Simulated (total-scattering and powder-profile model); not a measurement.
# Which structure has these distances?

The pair distribution function below belongs to a cubic compound of indium and phosphorus in the ratio 1 : 1. It was computed for X-rays, with data up to Q = 24 Å⁻¹. What is the structure, and how long is the edge of its cell?

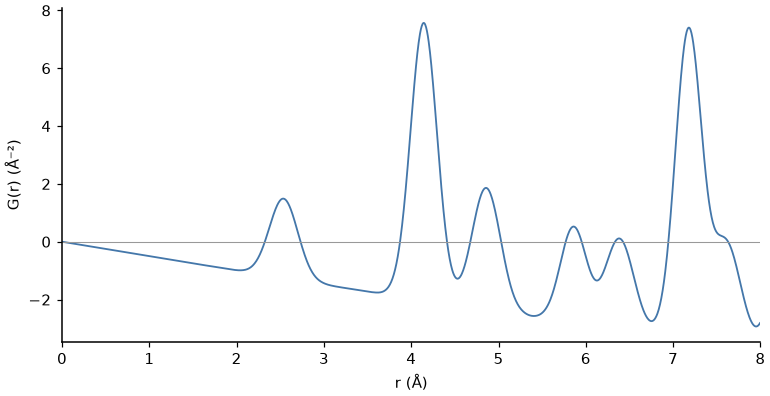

**Solution.** The first three peaks stand at 2.53 Å, 4.14 Å and 4.86 Å, in the ratio 1 : 1.64 : 1.92. For a compound AB the common cubic types give 1 : √2 : √3 (rock salt), 1 : 1.63 : 1.91 (zinc blende) and 1 : 1.15 : 1.63 (caesium chloride), so this is zinc blende. The edge is a = 4r₁/√3 = 5.84 Å; the structure of InP used for the curve has 5.861 Å.
